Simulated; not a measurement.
# GaAs: a line through an energy map, part 2 of 2

One line of a two-coordinate grid on GaAs (F-43m, No. 216; 2 atoms in the cell): volume per atom is varied, at length along [111] over the lengths across it = 0.886.

DFT LDA, scalar-relativistic, plane waves, PAW. Earlier steps stand in the parts before.

## Step 7: Point (21.98 Å³, 0.886)

Contents of input.yaml:

```yaml
crystal:
  lattice:
    - [0.0, 2.9162898345, 2.9162898345]
    - [2.9162898345, 0.0, 2.9162898345]
    - [2.6954294843, 2.6954294843, 0.2208603501]
  atoms:
    - { symbol: Ga, position: [0.0, 0.0, 0.0] }
    - { symbol: As, position: [0.75, 0.75, 0.75] }
basis:
  ecutwfc: 420
kpoints:
  mp_grid: { grid: [12, 12, 12] }
hamiltonian:
  xc: lda
  pseudopotentials: { kind: paw, paw: { folder: soft_1 } }
scf:
  occupations: { method: gaussian, width: 0.05 }
output:
  forces: true
  stress: true
  eigenvalues: true
  write_density: true
  write_potential: true
  elf: true
  volumetric_format: npy
```

Command:

```
$ dft run input.yaml --threads 1 --pin off --max-ram 2048MiB --backend cpu --events-out ev --progress --plain --runs-dir out
```

Output, cut to the lines that bear on the results:

```text
[...]
SCF converged after 8 iterations
Free energy (F): -8481.067274 eV
[...]
E sigma→0 (E₀):  -8481.067272 eV
Entropy (-TS):   -0.000004 eV (-0.002 meV/atom)
Fermi energy:    7.992529 eV
[...]
--- Forces (eV/Å), atoms counted from 1 ---
  atom   1  Ga    -0.95328501    -0.95328501     0.95328501
  atom   2  As     0.95328816     0.95328816    -0.95328816
[...]
--- Stress (GPa, compression-positive) ---
        2.057695       7.656895      -7.656895
        7.656895       2.057695      -7.656895
       -7.656895      -7.656895       2.057695
  P = ⅓ Tr σ = 2.0577 GPa (20.577 kbar)
--- Band table (eV; the first three rows and the last of 189) ---
  k-point 0: bands = ["-27.3614", "-27.3552", "-27.3552", "-27.3449", "-27.3449", "-7.0662", "-7.0025", "-7.0025", "-6.9245", "-6.9245", "-5.0352", "7.8857", "7.9014", "7.9014", "8.3383", "11.1266", "11.1266", "13.3315"]
[...]
```

It took 38 s on 1 thread of Arm Neoverse N1, shared host; peak memory 0.42 GiB.

The maps below are laid out on this run's own conventional cell (a, b, c = 4.124, 4.124, 8.955 Å).

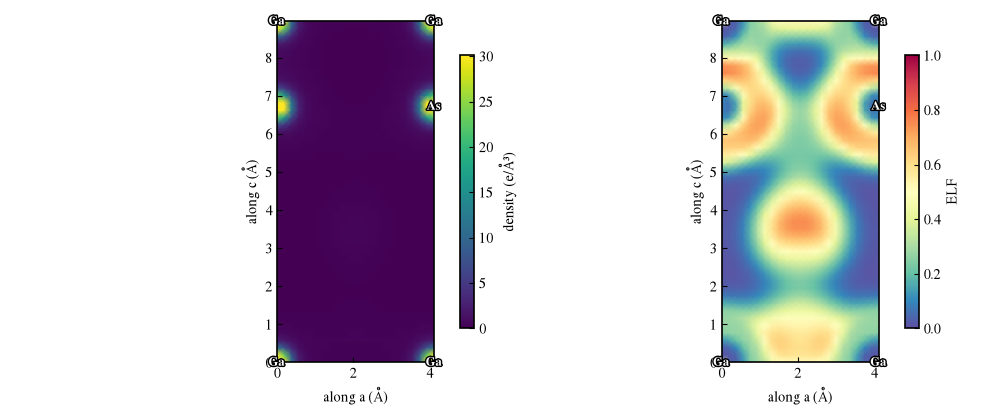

Density (left) and ELF (right) in a lattice plane of the grid's cell (edges 4.12 and 8.95 Å, at 0.000 of the third edge), which holds Ga and As. Only atoms in the plane are labelled; the density scale stops at 30.09 e/Å³. Both are smooth fields of the valence electrons: close to the nuclei they are not physical.

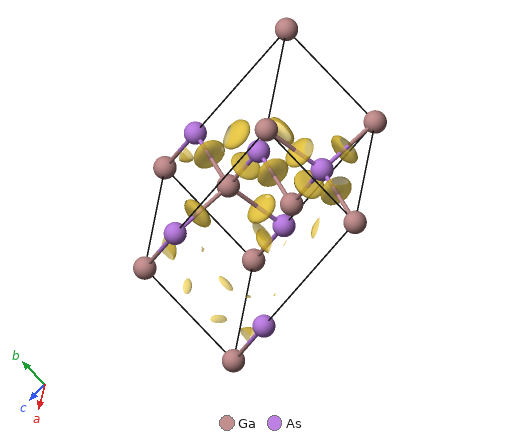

Surface of ELF = 0.72, drawn in one cell.

The highest ELF values outside the cores: 0.78 on the As–Ga line, 1.1 Å from As.

That is 120 meV/atom from the zero.

## Step 8: The run at (23.16 Å³, 0.886)

Contents of input.yaml:

```yaml
crystal:
  lattice:
    - [0.0, 2.9672275279, 2.9672275279]
    - [2.9672275279, 0.0, 2.9672275279]
    - [2.7425094964, 2.7425094964, 0.2247180314]
  atoms:
    - { symbol: Ga, position: [0.0, 0.0, 0.0] }
    - { symbol: As, position: [0.75, 0.75, 0.75] }
basis:
  ecutwfc: 420
kpoints:
  mp_grid: { grid: [12, 12, 12] }
hamiltonian:
  xc: lda
  pseudopotentials: { kind: paw, paw: { folder: soft_1 } }
scf:
  occupations: { method: gaussian, width: 0.05 }
output:
  forces: true
  stress: true
  eigenvalues: true
```

Command:

```
$ dft run input.yaml --threads 1 --pin off --max-ram 2048MiB --backend cpu --events-out ev --progress --plain --runs-dir out
```

Output, cut to the lines that bear on the results:

```text
Warning: <dir> the record states the generating functional pbe (its physics header spells it `PBE`), which answers neither for hamiltonian.xc's functional nor for the lda family's — results may be inconsistent (PPs are generated against a specific XC)
[...]
Warning: RAYON_NUM_THREADS=1 ignored (pool sized by the plan → 1); use --threads N
[...]
[... 4 set-up lines as earlier in the session ...]
[...]
Crystal: 2 atoms, lattice volume = 46.314 Å³
Basis set: ecut = 420 eV, 893 PW (Γ)
Bands: 18, of which v1, the nominal top of the filled ones, is band 14 counted from 1 (13 counted from 0)
[... 1 set-up line as earlier in the session ...]
Space group: R3m (ITA 160), of the structure as read, at distance tolerance 3.6e-5 Å
k-points: 189 of 1728 (time reversal used)
[...]
SCF iter   1: F=—  HF=-8481.230605 eV  |F-HF|=—  |Δ(HF+E_count)|=         —  Δρ=4.06e-2  dr2=5.00e-1  ethr=3.10e-3  ⟨swp⟩=5.9  Hψ=17148  notcnv=0
[...]
SCF iter   8: F=-8481.069333 eV  HF=-8481.069333 eV  |F-HF|=1.67e-10  |Δ(HF+E_count)|=   3.30e-9  Δρ=1.43e-6  dr2=4.07e-10  ethr=1.76e-10  ⟨swp⟩=4.5  Hψ=13589  notcnv=0
[...]
SCF converged after 8 iterations
Free energy (F): -8481.069333 eV
[...]
E sigma→0 (E₀):  -8481.069319 eV
Entropy (-TS):   -0.000029 eV (-0.015 meV/atom)
Fermi energy:    7.273988 eV
[...]
--- Forces (eV/Å), atoms counted from 1 ---
  atom   1  Ga    -0.77367135    -0.77367135     0.77367135
  atom   2  As     0.77367384     0.77367384    -0.77367384
[...]
--- Stress (GPa, compression-positive) ---
       -1.597867       6.434300      -6.434300
        6.434300      -1.597867      -6.434300
       -6.434300      -6.434300      -1.597867
  P = ⅓ Tr σ = -1.5979 GPa (-15.979 kbar)
--- Band table (eV; the first three rows and the last of 189) ---
  k-point 0: bands = ["-27.9916", "-27.9878", "-27.9878", "-27.9784", "-27.9784", "-7.6504", "-7.5975", "-7.5975", "-7.5317", "-7.5317", "-5.3596", "6.9894", "7.2268", "7.2268", "7.4913", "10.4452", "10.4452", "12.5094"]
[...]
```

Wall time 29 s (1 thread of Arm Neoverse N1, shared host); peak memory 0.43 GiB.

That is 119 meV/atom from the zero.

## Step 9: The run at (24.33 Å³, 0.886)

input.yaml, as its differences from that of step 8:

```diff
@@ -2,5 +2,5 @@
   lattice:
-    - [0.0, 2.9672275279, 2.9672275279]
-    - [2.9672275279, 0.0, 2.9672275279]
-    - [2.7425094964, 2.7425094964, 0.2247180314]
+    - [0.0, 3.0165054931, 3.0165054931]
+    - [3.0165054931, 0.0, 3.0165054931]
+    - [2.7880554771, 2.7880554771, 0.228450016]
   atoms:
```

Command:

```
$ dft run input.yaml --threads 1 --pin off --max-ram 2048MiB --backend cpu --events-out ev --progress --plain --runs-dir out
```

Output, cut to the lines that bear on the results:

```text
[...]
SCF converged after 7 iterations
Free energy (F): -8481.024992 eV
[...]
E sigma→0 (E₀):  -8481.024961 eV
Entropy (-TS):   -0.000062 eV (-0.031 meV/atom)
Fermi energy:    6.634605 eV
[...]
--- Forces (eV/Å), atoms counted from 1 ---
  atom   1  Ga    -0.62237255    -0.62237255     0.62237255
  atom   2  As     0.62237777     0.62237777    -0.62237777
[...]
--- Stress (GPa, compression-positive) ---
       -4.324318       5.421528      -5.421528
        5.421528      -4.324318      -5.421528
       -5.421528      -5.421528      -4.324318
  P = ⅓ Tr σ = -4.3243 GPa (-43.243 kbar)
--- Band table (eV; the first three rows and the last of 189) ---
  k-point 0: bands = ["-28.5677", "-28.5657", "-28.5657", "-28.5571", "-28.5571", "-8.1874", "-8.1436", "-8.1436", "-8.0876", "-8.0876", "-5.6557", "6.1089", "6.6184", "6.6184", "6.7932", "9.8263", "9.8263", "11.7672"]
[...]
```

It took 26 s on 1 thread of Arm Neoverse N1, shared host; peak memory 0.44 GiB.

That is 141 meV/atom from the zero.

## Step 10: Point (25.50 Å³, 0.886)

input.yaml, as its differences from that of step 9:

```diff
@@ -2,5 +2,5 @@
   lattice:
-    - [0.0, 3.0165054931, 3.0165054931]
-    - [3.0165054931, 0.0, 3.0165054931]
-    - [2.7880554771, 2.7880554771, 0.228450016]
+    - [0.0, 3.0641839352, 3.0641839352]
+    - [3.0641839352, 0.0, 3.0641839352]
+    - [2.8321230718, 2.8321230718, 0.2320608634]
   atoms:
```

Command:

```
$ dft run input.yaml --threads 1 --pin off --max-ram 2048MiB --backend cpu --events-out ev --progress --plain --runs-dir out
```

Output, cut to the lines that bear on the results:

```text
Warning: <dir> the record states the generating functional pbe (its physics header spells it `PBE`), which answers neither for hamiltonian.xc's functional nor for the lda family's — results may be inconsistent (PPs are generated against a specific XC)
[...]
Warning: RAYON_NUM_THREADS=1 ignored (pool sized by the plan → 1); use --threads N
[...]
[... 4 set-up lines as earlier in the session ...]
[...]
Crystal: 2 atoms, lattice volume = 51.004 Å³
Basis set: ecut = 420 eV, 1001 PW (Γ)
Bands: 18, of which v1, the nominal top of the filled ones, is band 14 counted from 1 (13 counted from 0)
[... 1 set-up line as earlier in the session ...]
Space group: R3m (ITA 160), of the structure as read, at distance tolerance 3.7e-5 Å
k-points: 189 of 1728 (time reversal used)
[...]
SCF iter   1: F=—  HF=-8481.091827 eV  |F-HF|=—  |Δ(HF+E_count)|=         —  Δρ=3.72e-2  dr2=4.46e-1  ethr=3.10e-3  ⟨swp⟩=6.0  Hψ=16749  notcnv=0
[...]
SCF iter   8: F=-8480.946199 eV  HF=-8480.946199 eV  |F-HF|=2.31e-10  |Δ(HF+E_count)|=   3.28e-9  Δρ=1.38e-6  dr2=3.91e-10  ethr=1.78e-10  ⟨swp⟩=4.6  Hψ=13694  notcnv=0
[...]
SCF converged after 8 iterations
Free energy (F): -8480.946199 eV
[...]
E sigma→0 (E₀):  -8480.946148 eV
Entropy (-TS):   -0.000102 eV (-0.051 meV/atom)
Fermi energy:    6.061782 eV
[...]
--- Forces (eV/Å), atoms counted from 1 ---
  atom   1  Ga    -0.49460006    -0.49460006     0.49460006
  atom   2  As     0.49460143     0.49460143    -0.49460143
[...]
--- Stress (GPa, compression-positive) ---
       -6.345381       4.579475      -4.579475
        4.579475      -6.345381      -4.579475
       -4.579475      -4.579475      -6.345381
  P = ⅓ Tr σ = -6.3454 GPa (-63.454 kbar)
--- Band table (eV; the first three rows and the last of 189) ---
  k-point 0: bands = ["-29.0977", "-29.0971", "-29.0971", "-29.0892", "-29.0892", "-8.6829", "-8.6471", "-8.6471", "-8.5990", "-8.5990", "-5.9276", "5.2822", "6.0676", "6.0676", "6.1872", "9.2623", "9.2623", "11.0943"]
[...]
```

It took 32 s on 1 thread of Arm Neoverse N1, shared host; peak memory 0.45 GiB.

Energy on the map's scale: 180 meV/atom.

## Step 11: Results

The summary covers parts 1 to 2.

```
volume per atom (Å³)  step  energy (meV/atom)  slope (meV/atom per Å³)  pressure (GPa)  band gap on the k-mesh (eV)  largest force on an atom (eV/Å)
               18.47     3                356                     −140            22.4                         0.21                             3.02
               19.64     5                226                      −85            13.5                         0.16                             2.47
               20.81     6                152                      −43             7.0                         0.14                             2.02
               21.98     7                120                      −13             2.1                         0.16                             1.65
               23.16     8                119                       10            −1.6                         0.07                             1.34
               24.33     9                141                       27            −4.3                         0.00                             1.08
               25.50    10                180                       40            −6.3                         0.00                             0.86
```

Energies count from the relaxed crystal. Slopes come from the forces (and the stress, where the cell changes), not from differences of energies.

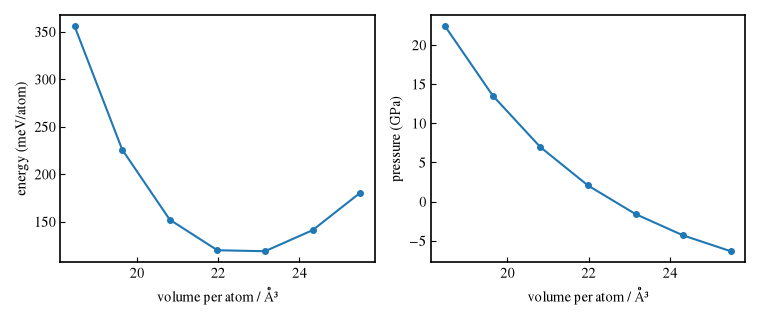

Energy and pressure along the line.

| run | outcome |
| --- | --- |
| step 4, run with accuracy low, ecutwfc left out (against step 3) | 0.0 meV/atom |

The lowest point of the line is at 23.16 Å³, 119 meV/atom from the zero. Energies and slopes round the minimum, fitted together, put the minimum at 22.600 Å³, with a curvature of about 19 meV/atom per (Å³)². V·d²E/dV² there is about 70 GPa, a bulk modulus under this line's constraint. The highest point computed, at 18.47 Å³, lies 237 meV/atom above the lowest. The gap on the mesh reads zero on part of the line; semilocal functionals close small gaps early. This is one cut through a surface in two coordinates; the map's lowest point lies off it. The gap on the mesh closes on part of the grid.
